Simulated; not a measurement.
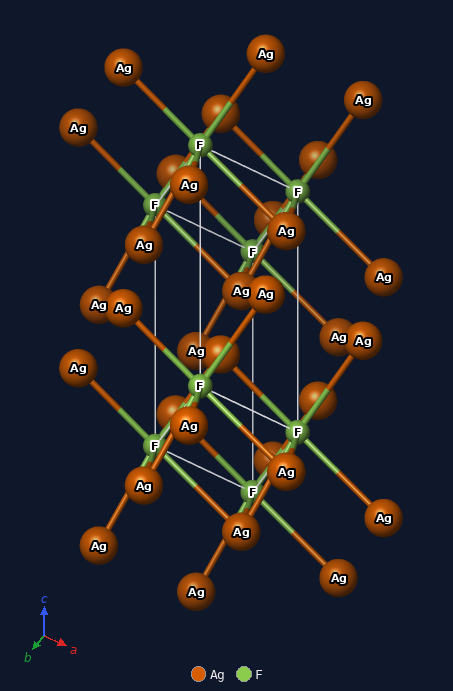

Structure drawing (ball-and-stick), viewed from a general direction. Lines trace the edges of the unit cell. Every bond is drawn to its end, so some atoms lie outside the box.

Ag₂F, a = 2.91 Å, b = 2.95 Å, c = 5.47 Å, α = 89.62°, β = 89.98°, γ = 61.08°.

Theory: DFT PBE, scalar-relativistic, plane waves, PAW. Numerical settings: E_cut = 420 eV, k-points about 0.18 Å⁻¹ apart, Gaussian smearing of 0.1 eV, no spin polarisation.

> What is the electronic character?

A metal: bands cross the Fermi level.

> What pressure does the calculation give for this cell?

The computed pressure is 20.6 GPa (compressed: it would expand). The stress isn't hydrostatic: its largest component is 26.4 GPa.

Its origin is a structure as deposited in the Crystallography Open Database. The cell was then strained or its atoms displaced on purpose. The program was used for an electronic-structure calculation on it.

At this level of theory the cell isn't at rest (compressed, at 21 GPa and forces up to 3.2 eV/Å), so its distances can differ from those at equilibrium, the more so the softer the solid.

Cost: the PBE single point behind this (3 atoms in its input) needed 1.8 min on one thread (processor not recorded). The program was a development build.
